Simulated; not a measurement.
# ZnInGaO4: random displacements, part 2 of 2

Aim: for ZnInGaO4, compute energies and forces of randomly disturbed cells.

DFT PBE, scalar-relativistic, plane waves, PAW. The steps go on from the part before.

### Step 10. rms move = 0.504 Å

input.yaml reads:

```yaml
crystal:
  lattice:
    - [1.645591599, 1.0403688592, 8.6475380748]
    - [-1.7168846317, 1.0412102309, 8.6611928224]
    - [-0.0349178671, -1.8527009151, 8.6288825044]
  atoms:
    - { symbol: Zn, position: [0.098707999, 0.3755508606, 0.2225351448] }
    - { symbol: In, position: [-0.0748574387, 0.0901603292, -0.0341961028] }
    - { symbol: Ga, position: [0.8832810108, 0.604294439, 0.8422555026] }
    - { symbol: O, position: [0.1445993202, 0.3796281833, 0.4088196887] }
    - { symbol: O, position: [0.8973033448, 0.6753791174, 0.5431567891] }
    - { symbol: O, position: [0.1490109441, 0.1087662597, 0.0825491839] }
    - { symbol: O, position: [0.9019558197, 0.7662218109, 0.9348807937] }
basis:
  ecutwfc: 420
kpoints:
  mp_grid: { grid: [12, 12, 12] }
hamiltonian:
  xc: pbe
scf:
  occupations: { method: gaussian, width: 0.05 }
output:
  forces: true
  stress: true
  eigenvalues: true
  write_density: true
  write_potential: true
  elf: true
  volumetric_format: npy
```

Command:

```console
$ dft run input.yaml --threads 2 --pin off --max-ram 5120MiB --backend cpu --events-out ev --progress --plain --runs-dir out
```

Standard output:

```text
[... 41 lines left out ...]
SCF 1 converged in 9 iterations: F = -14957.472244 eV  dr2 = 7.55e-8
SCF converged after 9 iterations
Free energy (F): -14957.472244 eV
Harris-Foulkes:  -14957.472244 eV  (|F-HF|=3.34e-8)
Internal energy: -14957.472179 eV  (E = F + TS)
E sigma→0 (E₀):  -14957.472211 eV
Entropy (-TS):   -0.000064 eV (-0.009 meV/atom)
Fermi energy:    9.088785 eV
--- Per-component energies (eV) ---
  E_band       = -28.198695
  E_kinetic    = 1215.889202
  E_local      = -6309.942276  (includes V_loc(G=0)·N_el)
  E_nonlocal   = 1617.439947
  E_hartree    = 2653.471095
  E_xc         = -720.111916
  E_vxc        = -590.687540  (∫ρ·V_xc dr)
  E_paw        = -8614.524995  (= ΣΔE_a)
  E_vpaw       = -1267.857045  (= ΣTr[D̂ρ^β])
  E_aug_tail   = 0.009447  (compensation charges beyond the density's cutoff)
  E_ewald      = -4799.702682
  E_smearing   = -0.000064  (= −TS)
  E_closure    = 0.000000  (closes the sum)
  Σ components = -14957.472244   (vs F -14957.472244, Δ=0.00e0)
--- Forces (eV/Å), atoms counted from 1 ---
  atom   1  Zn    11.50296067    -8.61938756     7.53979314
  atom   2  In     0.93020663   -17.52238262     5.54537531
  atom   3  Ga   -17.64377627     9.89897001    -0.46936775
  atom   4  O      3.91581934    18.20941335   -12.63610628
  atom   5  O     -4.45613822    -1.93673670     7.06077807
  atom   6  O     17.43331264    -9.00895163     1.78451584
  atom   7  O    -11.68230533     8.97909557    -8.82499116
  max |Σ_I F_I| component: 7.94e-5 eV/Å
--- Stress (GPa, compression-positive) ---
       70.461389     -44.030902       7.363908
      -44.030903      81.031703     -28.784604
        7.363907     -28.784603      42.240498
  P = ⅓ Tr σ = 64.5779 GPa (645.779 kbar)
--- Band table (eV; the first three rows and the last of 868) ---
  k-point 0: bands = ["-13.5189", "-11.4282", "-9.2531", "-8.8173", "-6.1319", "-5.8929", "-5.5486", "-5.4625", "-5.2575", "-5.2073", "-5.1316", "-5.0029", "-4.9727", "-4.2401", "1.6910", "1.9247", "2.2047", "2.6252", "3.0363", "3.1424", "4.1397", "4.7447", "5.3214", "5.7490", "6.1281", "6.8499", "7.0532", "7.7779", "8.3056", "8.6084", "9.0393", "9.0793", "11.7187", "12.3116", "14.4160", "17.1223", "18.2037", "18.4952"]
  k-point 1: bands = ["-13.4662", "-11.4061", "-9.2372", "-8.8803", "-6.0879", "-5.8756", "-5.5395", "-5.4609", "-5.2500", "-5.1912", "-5.1299", "-4.9897", "-4.9256", "-4.2186", "1.6966", "1.9273", "2.1955", "2.6295", "3.0000", "3.1486", "3.8416", "4.5880", "5.2279", "5.7093", "6.1112", "6.7653", "7.0132", "7.6619", "8.2493", "8.5304", "9.0378", "9.4115", "11.8792", "12.4817", "14.5771", "16.9197", "18.0046", "18.4455"]
  k-point 2: bands = ["-13.3199", "-11.3452", "-9.2009", "-9.0253", "-5.9834", "-5.8311", "-5.5148", "-5.4542", "-5.2404", "-5.1542", "-5.1185", "-4.9918", "-4.7526", "-4.1462", "1.7064", "1.9114", "2.1704", "2.6013", "2.7368", "3.1504", "3.3456", "4.3144", "4.9825", "5.6063", "5.8557", "6.6688", "6.8938", "7.4050", "8.0135", "8.4697", "8.9763", "10.1683", "12.2355", "12.9651", "14.9898", "16.3436", "17.4129", "18.3332"]
  k-point 867: bands = ["-13.5182", "-11.4308", "-9.2570", "-8.8081", "-6.1312", "-5.8940", "-5.5495", "-5.4627", "-5.2595", "-5.2057", "-5.1328", "-5.0062", "-4.9705", "-4.2404", "1.7140", "1.8344", "2.2089", "2.7241", "3.0524", "3.1794", "4.0102", "4.6734", "5.3241", "5.8719", "6.3012", "6.8415", "7.0022", "7.7148", "8.0974", "8.5469", "8.6433", "10.0137", "11.1370", "12.5058", "14.5129", "17.4111", "18.0343", "18.3019"]
```

It took 6.1 min on 2 threads of Intel Xeon at 2.50GHz (Skylake/Cascade Lake), shared host; peak memory 2 GiB.

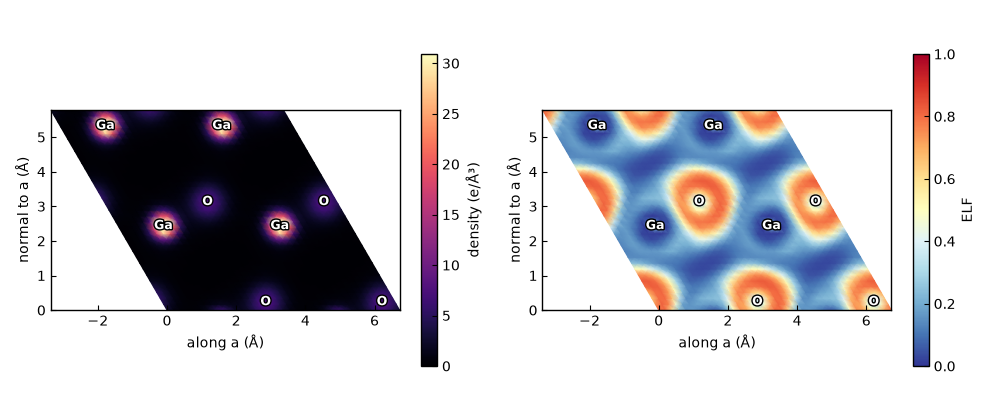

Density (left) and ELF (right) in a lattice plane of the grid's cell (edges 3.36 and 3.35 Å, at 0.330 of the third edge), which holds Ga and O. Only atoms in the plane are labelled; the density scale stops at 30.92 e/Å³. Both are smooth fields of the valence electrons: close to the nuclei they are not physical.

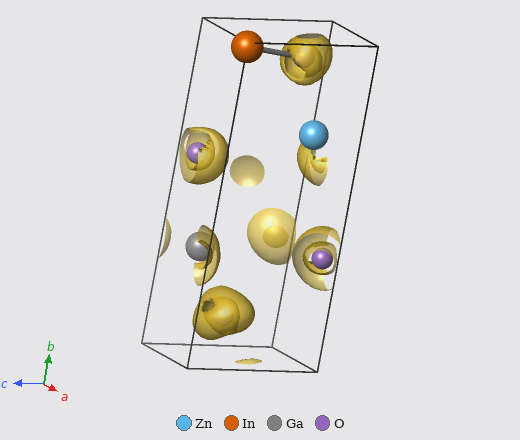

Surface of ELF = 0.78, drawn in one cell.

The highest ELF values outside the cores: 0.85 beside O, off the lines to its neighbours, 0.6 Å from O; 0.84 in the shell around O, 0.6 Å from O.

### Step 11. The scan collected

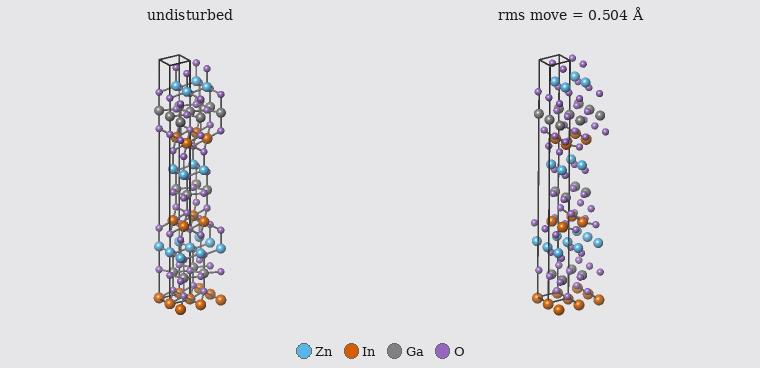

The undisturbed cell and the costliest point of the scan, at one scale, with neighbouring cells.

Collected from the runs (energy zero: the undisturbed cell):

| rms move (Å) | ΔE (meV/atom) | largest force (eV/Å) | shortest distance (Å) | pressure (GPa) | gap on the mesh (eV) |
| --- | --- | --- | --- | --- | --- |
| 0.000 | 0.0 | 0.07 | 1.94 | -0.6 | 1.07 |
| 0.097 | 58.7 | 2.30 | 1.88 | 1.4 | 0.54 |
| 0.106 | 81.0 | 1.96 | 1.85 | 1.4 | 0.49 |
| 0.111 | 82.1 | 2.39 | 1.87 | 2.3 | 1.24 |
| 0.254 | 478.2 | 10.36 | 1.57 | 13.0 | 0.27 |
| 0.366 | 890.9 | 17.61 | 1.48 | 20.3 | 0.14 |
| 0.504 | 1944.1 | 22.51 | 1.45 | 64.6 | 0.00 |

Where the gap reads zero, the mesh chosen for the insulator is on the coarse side.

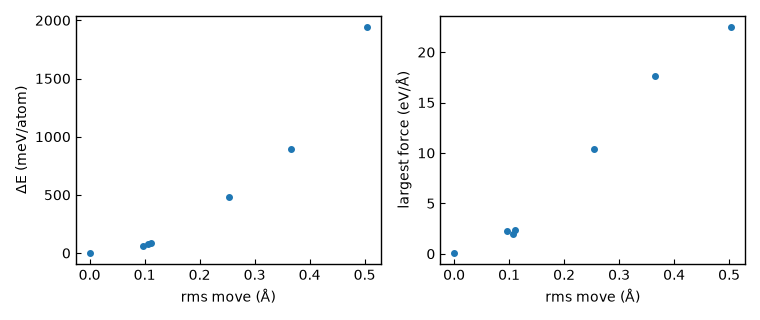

ΔE and largest force along the scan.

### Step 12. Outcome

The summary covers parts 1 to 2.

| quantity | value |
| --- | --- |
| costliest cell | 1944.1 meV/atom at an rms move of 0.504 Å |

What this shows: The cost runs from 58.7 to 1944.1 meV/atom. Energy over the square of the rms move lies between 6.3 and 7.7 eV/Å² per atom; a harmonic solid under isotropic random moves would keep it roughly constant, while strain and close contacts change it. The gap on the mesh, 1.07 eV at the start, reads zero at rms move = 0.504. The final runs have no spin polarisation, so no magnetic state was tried and one may lie lower. Where forces pass 15 eV/Å atoms stand far too close, the PAW spheres overlap strongly and those numbers are rough.

Spin-orbit coupling is left out, though the cell holds In; it can move the gap. Counted by bands, a gap of 0.03 eV stays open on the mesh in one run that reads as metallic: the smearing reaches across it.
